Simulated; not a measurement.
Run report: CH2ISi (charge +1), single-point calculation

CH2ISi, charge +1, computed with RKS r2SCAN-D4/def2-TZVPP.

The geometry is a minimum found at another level. The geometry comes from this level: PBE0-D4/def2-TZVP.

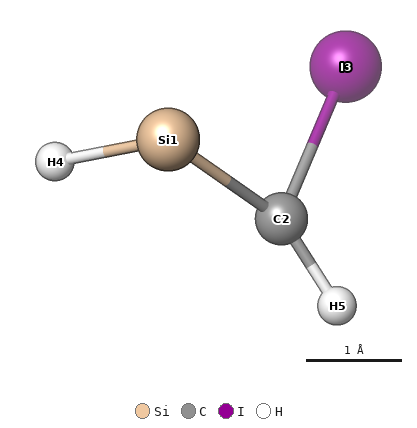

*The structure (ball-and-stick view, seen at a tilt; atoms are numbered from 1 in the order of the input).*

Bond lengths as drawn: C–H 1.09 Å, C–I 2.04 Å, C–Si 1.79 Å and H–Si 1.51 Å.

**Input**
```yaml
crystal:
  periodic: [false, false, false]
  atoms:
    - {symbol: Si, position_ang: [-0.649910, 1.090859, -0.374528]}
    - {symbol: C, position_ang: [0.129263, -0.202340, 0.580956]}
    - {symbol: I, position_ang: [1.858447, -0.384758, -0.479683]}
    - {symbol: H, position_ang: [-1.436675, 0.181667, -1.282863]}
    - {symbol: H, position_ang: [0.098875, -0.685438, 1.556108]}
basis:
  gaussian: {orbitals: def2-TZVPP}
total_charge: 1
hamiltonian: {xc: r2scan, dispersion: d4}
```

Run on 2 threads of Arm Neoverse V1, 23 GiB of memory available, shared host.

Launch command:
```bash
dft run in.yaml --threads 2 --pin off --events-out ev --progress --plain --max-ram 4352MiB
```

**Log**
```
Functional definition: r2SCAN
  name "r2SCAN"
  cite "Furness, Kaplan, Ning, Perdew & Sun, J. Phys. Chem. Lett. 11, 8208 (2020) doi:10.1021/acs.jpclett.0c02405"
  cite "Furness, Kaplan, Ning, Perdew & Sun, J. Phys. Chem. Lett. 11, 9248 (2020) doi:10.1021/acs.jpclett.0c03077"
  parent r2scan
  parameter k0 = 0.174
  parameter k1 = 0.065
  parameter a1 = 4.9479
  exchange = r2scan_x(k0 = k0, k1 = k1, a1 = a1)
  correlation = r2scan_c
953 factors; their error is unknown
mean field evaluation 1: about -17015.3885 eV, gradient 9.6e1 eV
mean field evaluation 2: about -16883.0889 eV, gradient 1.8e2 eV
mean field evaluation 4: about -17037.3848 eV, gradient 2.6e1 eV
mean field evaluation 8: about -17039.8041 eV, gradient 9.9e-1 eV
mean field evaluation 16: about -17039.7819 eV, gradient 5.4e-4 eV
mean field -17039.78192606 eV, -626.2004358036 hartree, gradient 4.9e-5 eV, S^2 0.000000; 0 other end points of the search recorded, 0 dependent functions left out
reference -17039.78193669 eV, -626.2004361943 hartree; 23, 23 occupied and 128, 128 virtual orbitals, 953 factors
Total energy: -17039.80704634 eV, -626.2013589570 hartree
```

**Summary**

- outcome: converged
- total energy: −17039.8070 eV
- mean-field energy: −17039.7819 eV
- dispersion energy: −0.0251 eV
- SCF solution under orbital rotations: stable
- wall time: 3.2 s (CPU time 5.8 s)
- peak memory: 0.18 GiB
